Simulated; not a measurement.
# Heat capacity of cubic BN from its phonons

BN, cubic, space group F4̄3m (No. 216); a = 3.607 Å. The phonons behind the curve were computed with PBE+D3(BJ) by density-functional perturbation theory on 4 × 4 × 4 wavevectors (a plane-wave cutoff of 420 eV and 12 × 12 × 12 k-points), at the computed lattice constants.

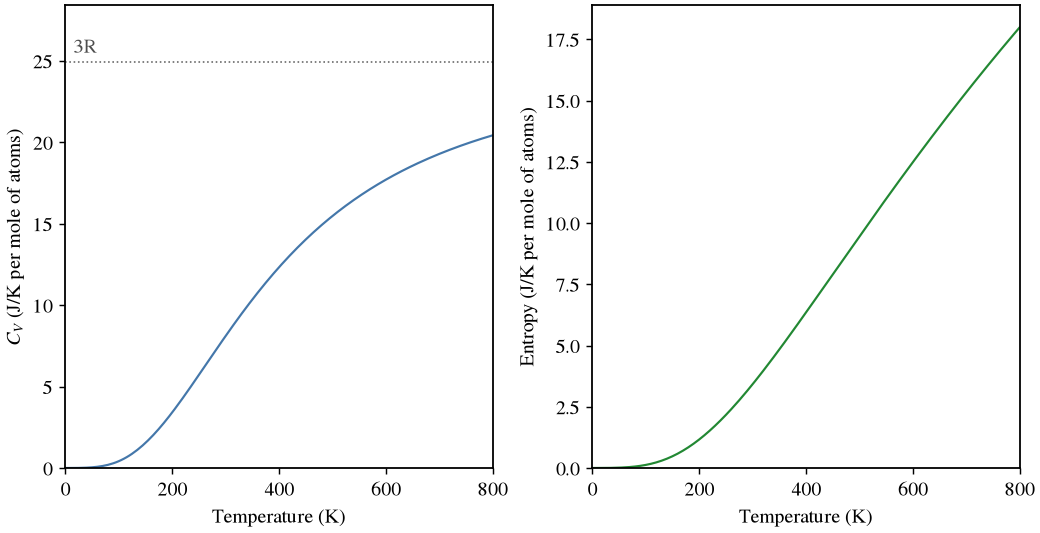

At 300 K the heat capacity is 8.1 J/K per mole of atoms, 32 % of the classical 3R = 24.9. Half of 3R is reached at 404 K. The highest phonon frequency is 1280 cm⁻¹, which corresponds to 1841 K: far below that temperature the stiffest modes are hardly excited. The vibrational entropy at 300 K is 3.4 J/K per mole of atoms. The calculation is harmonic and at constant volume, so a measured heat capacity at constant pressure lies somewhat higher at high temperature.

The run (DFPT phonons and Raman tensors, PBE+D3(BJ), BN, 2 atoms, k-mesh 12×12×12, cutoff 420 eV, q-mesh 4×4×4) took 85 s on 4 threads of Intel Xeon 6975P-C (Granite Rapids), shared host.
